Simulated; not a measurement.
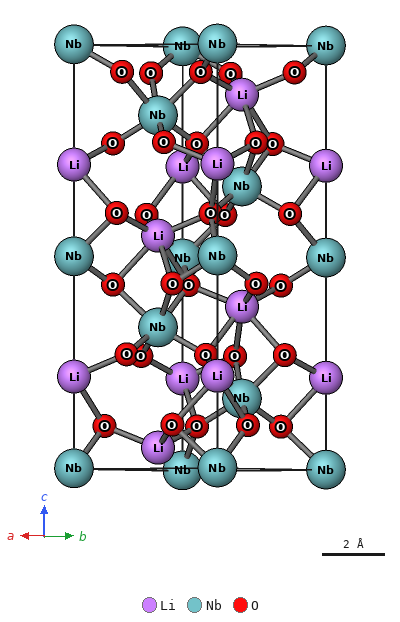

*The structure as given in the input (ball-and-stick view of the cell 3 times as large as that of the calculation, set on its symmetry axes, seen at an oblique angle).*

Near neighbours in the crystal (not all of them lie inside the picture): Li has 6 O at 1.94 to 2.18 Å; Nb has 6 O at 1.83 to 2.05 Å; O has 2 Li at 1.94 to 2.18 Å and 2 Nb at 1.83 to 2.05 Å.

## Run report: LiNbO3, single-point calculation

LiNbO3 (R3c, 10 atoms in the cell), computed with DFT LDA, scalar-relativistic, plane waves, PAW, PAW set soft_1, no spin polarisation.

The structure derives from an entry of the Crystallography Open Database. Figures and captions count atoms from 1; the log counts them from 0 in places.

**Log**
```
Warning: [file] the record states the generating functional pbe (its physics header spells it `PBE`), which answers neither for hamiltonian.xc's functional nor for the lda family's — results may be inconsistent (PPs are generated against a specific XC)
Warning: [file] the record states the generating functional pbe (its physics header spells it `PBE`), which answers neither for hamiltonian.xc's functional nor for the lda family's — results may be inconsistent (PPs are generated against a specific XC)
Warning: [file] the record states the generating functional pbe (its physics header spells it `PBE`), which answers neither for hamiltonian.xc's functional nor for the lda family's — results may be inconsistent (PPs are generated against a specific XC)
Engine: dft, aarch64-unknown-linux-gnu
Pseudopotentials: kind: paw
Pseudopotential: Li, paw, valence charge 3, recommended cutoff 420 eV (normal), [file]
Pseudopotential: Nb, paw, valence charge 13, recommended cutoff 420 eV (normal), [file]
Pseudopotential: O, paw, valence charge 6, recommended cutoff 420 eV (normal), [file]
Functional definition: SPW92
  exchange = slater_x
  correlation = pw_c
Crystal: 10 atoms, lattice volume = 94.940 Å³
Basis set: ecut = 520 eV, 2543 PW (Γ)
Bands: 44, of which v1, the nominal top of the filled ones, is band 34 counted from 1 (33 counted from 0)
Symmetry: 6 space group operations
Space group: R3c (ITA 161), of the structure as read, at distance tolerance 4.6e-5 Å
k-points: 32 of 216 (time reversal used)
Non-local potential: Li, projectors of the file, l = 0: 3, l = 1: 2, l = 2: 1
Non-local potential: Nb, projectors of the file, l = 0: 3, l = 1: 2, l = 2: 2, l = 3: 1
Non-local potential: O, projectors of the file, l = 0: 2, l = 1: 2, l = 2: 1
PAW form: soft (Blöchl's): semilocal exchange-correlation on the pseudo side does not see the compensation charge
PAW frozen core: Nb, regenerated for the run's functional, and the local potential with it (the file was generated under x = pbe(κ = 0.804, μ = 0.2195149727645171), c = pbe(β = 0.06672455060314922))
PAW frozen core: O, regenerated for the run's functional, and the local potential with it (the file was generated under x = pbe(κ = 0.804, μ = 0.2195149727645171), c = pbe(β = 0.06672455060314922))
PAW one-centre angular grid: Li, 110 points (default); XC on 64 Gauss nodes
PAW one-centre angular grid: Nb, 590 points (default); XC on 64 Gauss nodes
PAW one-centre angular grid: O, 110 points (default); XC on 64 Gauss nodes
Initial density: superposition of atomic densities (chi_scale 0.1, normalization cell, long waves kept (reshape's long-wave potential 0.00 eV rms))
Initial wavefunctions: pseudopotential atomic-orbital guess
Functional: x = slater, c = lda
SCF iter   1: F=—  HF=-12633.052792 eV  |F-HF|=—  |Δ(HF+E_count)|=         —  Δρ=1.00e-1  dr2=8.73e0  ethr=3.10e-3  ⟨swp⟩=6.2  Hψ=5775  notcnv=0  defer=2
preconditioner: auto → Resta (q_TF=auto, 2.581 Å⁻¹)  ε∞=3.7  [insulator: Δε(μ)=5.125 eV  Ē_g=18.002 eV  σ=0.050 eV  W_gap=1.00  n_scr=26 (ndim 8)  ℏωp=29.5 eV  f_vac=0.000  D(μ)=0.00/eV (n_scr^D=0)  ε∞_Penn≈3.7]
SCF iter   2: F=—  HF=-12631.325382 eV  |F-HF|=—  |Δ(HF+E_count)|=    1.73e0  Δρ=4.76e-2  dr2=9.22e-1  ethr=3.10e-3  ⟨swp⟩=2.6  Hψ=2673  notcnv=0  defer=125
SCF iter   3: F=—  HF=-12631.144632 eV  |F-HF|=—  |Δ(HF+E_count)|=   1.81e-1  Δρ=2.22e-2  dr2=2.38e-1  ethr=1.36e-3  ⟨swp⟩=2.2  Hψ=2087  notcnv=0  defer=125
SCF iter   4: F=—  HF=-12631.097052 eV  |F-HF|=—  |Δ(HF+E_count)|=   4.76e-2  Δρ=5.40e-3  dr2=1.73e-2  ethr=3.50e-4  ⟨swp⟩=2.7  Hψ=2039  notcnv=0  defer=125
SCF iter   5: F=—  HF=-12631.093922 eV  |F-HF|=—  |Δ(HF+E_count)|=   3.13e-3  Δρ=7.12e-4  dr2=4.19e-4  ethr=2.54e-5  ⟨swp⟩=2.2  Hψ=2343  notcnv=0  defer=125
SCF iter   6: F=—  HF=-12631.093854 eV  |F-HF|=—  |Δ(HF+E_count)|=   6.83e-5  Δρ=8.47e-5  dr2=7.27e-6  ethr=6.16e-7  ⟨swp⟩=2.2  Hψ=2321  notcnv=0  defer=125
SCF iter   7: F=—  HF=-12631.094013 eV  |F-HF|=—  |Δ(HF+E_count)|=   1.59e-4  Δρ=1.86e-5  dr2=3.30e-7  ethr=1.07e-8  ⟨swp⟩=2.7  Hψ=2481  notcnv=0  defer=125
SCF iter   8: F=-12631.094013 eV  HF=-12631.094013 eV  |F-HF|=1.41e-9  |Δ(HF+E_count)|=   2.61e-8  Δρ=2.71e-6  dr2=6.93e-9  ethr=1.47e-10  ⟨swp⟩=15.6  Hψ=10130  notcnv=0
SCF 1 converged in 8 iterations: F = -12631.094013 eV  dr2 = 6.93e-9
  greatest PAW one-centre occupation: 1.000 electrons in one spin orbital (limit 2), on the Li atom at site 1 (counted from 0), in its partial waves of l = 0
SCF converged after 8 iterations
Free energy (F): -12631.094013 eV
Harris-Foulkes:  -12631.094013 eV  (|F-HF|=1.41e-9)
Internal energy: -12631.094013 eV  (E = F + TS)
E sigma→0 (E₀):  -12631.094013 eV
Fermi energy:    10.290343 eV
--- Per-component energies (eV) ---
  E_band       = -439.747556
  E_kinetic    = 1809.605585
  E_local      = -3935.503591  (includes V_loc(G=0)·N_el)
  E_nonlocal   = 478.158198
  E_hartree    = 1363.037975
  E_xc         = -776.846940
  E_vxc        = -976.300482  (∫ρ·V_xc dr)
  E_paw        = -6901.252850  (= ΣΔE_a)
  E_vpaw       = -541.784529  (= ΣTr[D̂ρ^β])
  E_aug_tail   = 0.001646  (compensation charges beyond the density's cutoff)
  E_ewald      = -4669.726951
  E_core_change = 1.432916  (= ΣΔE_core)
  E_smearing   = -0.000000  (= −TS)
  E_closure    = 0.000000  (closes the sum)
  Σ components = -12631.094013   (vs F -12631.094013, Δ=0.00e0)
--- Forces (eV/Å), atoms counted from 1 ---
  atom   1  Li     0.00000000     0.00000000     0.10212751
  atom   2  Li     0.00000000     0.00000000     0.10212751
  atom   3  Nb    -0.00000000    -0.00000000    -0.72906592
  atom   4  Nb    -0.00000000    -0.00000000    -0.72906592
  atom   5  O     -0.82531155     0.67657707     0.20899070
  atom   6  O     -0.17327716    -1.05302930     0.20899070
  atom   7  O      0.99858871     0.37645223     0.20899070
  atom   8  O     -0.99858871     0.37645223     0.20899070
  atom   9  O      0.82531155     0.67657707     0.20899070
  atom  10  O      0.17327716    -1.05302930     0.20899070
  max |Σ_I F_I| component: 6.74e-5 eV/Å
--- Stress (GPa, compression-positive) ---
       22.356595       0.000000       0.000000
        0.000000      22.356595      -0.000000
        0.000000      -0.000000      11.482294
  P = ⅓ Tr σ = 18.7318 GPa (187.318 kbar)
--- Band table (eV; the first three rows and the last of 32) ---
  k-point 0: bands = ["-45.1569", "-45.1312", "-32.7396", "-32.7338", "-21.7589", "-21.7589", "-21.6825", "-21.5297", "-21.5297", "-21.3715", "-8.6639", "-7.9188", "-7.9188", "-6.6927", "-6.3083", "-6.3083", "3.3750", "3.3750", "3.5142", "3.7359", "3.7359", "4.9772", "6.1098", "6.2820", "6.2820", "6.9838", "7.3635", "7.3635", "7.4332", "7.7466", "7.7466", "7.8779", "8.3992", "8.3992", "12.1708", "12.1708", "12.8568", "14.1188", "14.1188", "14.4927", "16.3077", "17.2650", "17.2650", "19.3052"]
  k-point 1: bands = ["-45.1551", "-45.1328", "-32.7393", "-32.7342", "-21.7479", "-21.7449", "-21.6610", "-21.5483", "-21.5465", "-21.3925", "-8.5226", "-7.8343", "-7.8319", "-6.7912", "-6.4516", "-6.4426", "3.3132", "3.4413", "3.6799", "4.0443", "4.0566", "4.9818", "5.7607", "5.9617", "6.0762", "7.0215", "7.1485", "7.3906", "7.3917", "7.7447", "7.9546", "7.9820", "8.1952", "8.2820", "12.2469", "12.2999", "12.8347", "14.0938", "14.2741", "14.3255", "16.6547", "17.1765", "17.3211", "19.4164"]
  k-point 2: bands = ["-45.1503", "-45.1375", "-32.7385", "-32.7354", "-21.7134", "-21.7056", "-21.6041", "-21.5971", "-21.5910", "-21.4495", "-8.1351", "-7.6027", "-7.5900", "-7.0773", "-6.8163", "-6.7785", "3.5126", "3.7008", "4.0021", "4.6626", "4.6979", "5.0324", "5.0622", "5.3726", "5.7212", "6.4072", "6.9301", "7.2065", "7.6680", "7.6901", "7.8177", "7.9894", "8.1453", "8.2892", "12.4139", "12.5590", "13.1962", "13.6640", "14.1494", "14.1962", "17.2518", "17.3483", "17.7790", "19.2366"]
  k-point 31: bands = ["-45.1440", "-45.1440", "-32.7368", "-32.7368", "-21.6472", "-21.6472", "-21.6472", "-21.6472", "-21.5333", "-21.5333", "-7.7366", "-7.7366", "-7.1728", "-7.1728", "-7.1728", "-7.1728", "4.4745", "4.4745", "4.4745", "4.4745", "4.6024", "4.6024", "5.4762", "5.4762", "5.4762", "5.4762", "6.0772", "6.0772", "7.6445", "7.6445", "8.1204", "8.1204", "8.1204", "8.1204", "13.6659", "13.6659", "13.7591", "13.7591", "13.7591", "13.7591", "18.0761", "18.0761", "18.1173", "18.1173"]
```

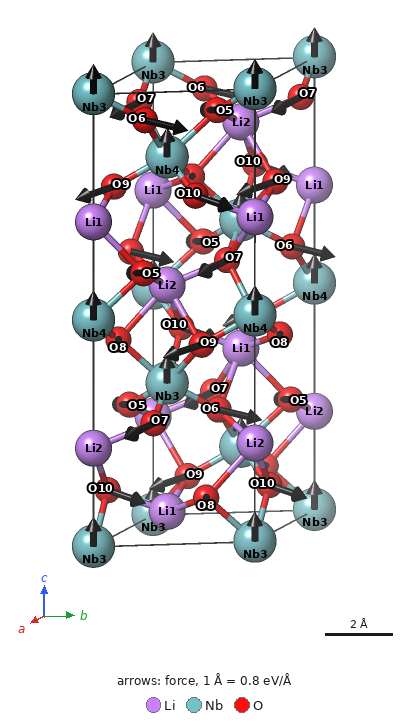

*Forces on the atoms as black arrows (ball-and-stick view of the cell 3 times as large as that of the calculation, set on its symmetry axes, seen slightly off an axis; atoms are numbered from 1 in the order of the input).*

The largest act on all 6 O atoms (1.09 eV/Å); Nb3, Nb4 (0.73 eV/Å). The geometry is not a stationary point of this energy.

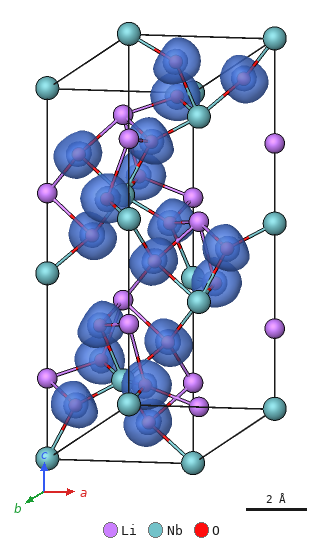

*Isosurface of the electron localisation function at 0.75 (blue), seen at an oblique angle. Core shells and regions of very low density are left out. Sticks mark near contacts. The outline is the cell set on symmetry axes.*

Profiles from the grid: Nb–O (1.83 Å): the ELF peaks at about 0.80 in the valence shell of O, 0.5 Å from its nucleus, and drops to about 0.30 between the two atoms. Li–O (1.94 Å): the ELF is about 0.55 at the midpoint. The fields are those of the smooth PAW valence density.

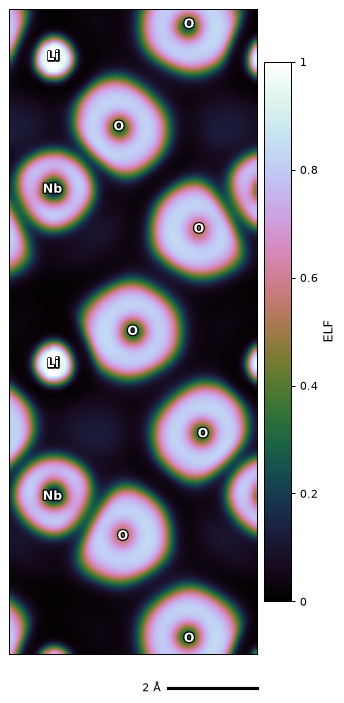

*Electron localisation function on the (010) plane of the conventional cell.*

Atoms in the plane: Li, Nb and O. Nb–O (1.83 Å): the ELF peaks at about 0.80 in the valence shell of O, 0.5 Å from its nucleus, and drops to about 0.30 between the two atoms. Li–O (1.94 Å): the ELF is about 0.55 at the midpoint. Nb–O (2.05 Å): the ELF peaks at about 0.80 in the valence shell of O, 0.6 Å from its nucleus, and drops to about 0.20 between the two atoms. Li–O (2.18 Å): the ELF is about 0.40 at the midpoint, as expected for a contact without a shared pair. The strong features right at Li and Nb lie inside the PAW spheres (semicore, d or f shells) and say nothing about bonding.

The run was set up as follows.

**Input file**
```yaml
crystal:
  lattice:
    - [2.4386107266, 1.4079325595, 4.6086491251]
    - [-2.4386107266, 1.4079325595, 4.6086491251]
    - [0.0, -2.8158651189, 4.6086491251]
  atoms:
    - { symbol: Li, position: [0.2820532489, 0.2820532489, 0.2820532489] }
    - { symbol: Li, position: [0.7820532489, 0.7820532489, 0.7820532489] }
    - { symbol: Nb, position: [0.998542538, 0.998542538, 0.998542538] }
    - { symbol: Nb, position: [0.498542538, 0.498542538, 0.498542538] }
    - { symbol: O, position: [0.1062571809, 0.3667678423, 0.71804919] }
    - { symbol: O, position: [0.71804919, 0.1062571809, 0.3667678423] }
    - { symbol: O, position: [0.3667678423, 0.71804919, 0.1062571809] }
    - { symbol: O, position: [0.21804919, 0.8667678423, 0.6062571809] }
    - { symbol: O, position: [0.8667678423, 0.6062571809, 0.21804919] }
    - { symbol: O, position: [0.6062571809, 0.21804919, 0.8667678423] }
basis:
  ecutwfc: 520.0
kpoints:
  mp_grid: { grid: [6, 6, 6] }
hamiltonian:
  xc: lda
  pseudopotentials: { kind: paw, paw: { folder: soft_1 } }
scf:
  occupations: { method: gaussian, width: 0.05 }
output:
  forces: true
  stress: true
  eigenvalues: true
  write_density: true
  write_potential: true
  elf: true
  volumetric_format: npy
```

Command:
```bash
dft run input.yaml --threads 4 --pin off --max-ram 8192MiB --backend cpu --events-out ev --progress --plain --runs-dir out
```

**Summary**

| quantity | value |
| --- | --- |
| outcome | converged |
| space group (tolerance 0.01 Å) | R3c (161) |
| electrons treated | 68 |
| free energy | −12631.0940 eV |
| Fermi energy | 10.290 eV |
| gap on the k-point mesh | 3.76 eV |
| pressure | 18.73 GPa |
| largest force (length of the vector) | 1.087 eV/Å |
| hardware | 4 threads of Arm Neoverse V2, 24 GiB of memory available, shared host |
| wall time | 4.6 s (CPU time 17 s) |
| peak memory | 0.49 GiB |

**Remarks**

Warnings of the run: the PAW datasets were made with another functional. The cell is under a pressure of 18.7 GPa at this level, so it is not at its equilibrium volume.
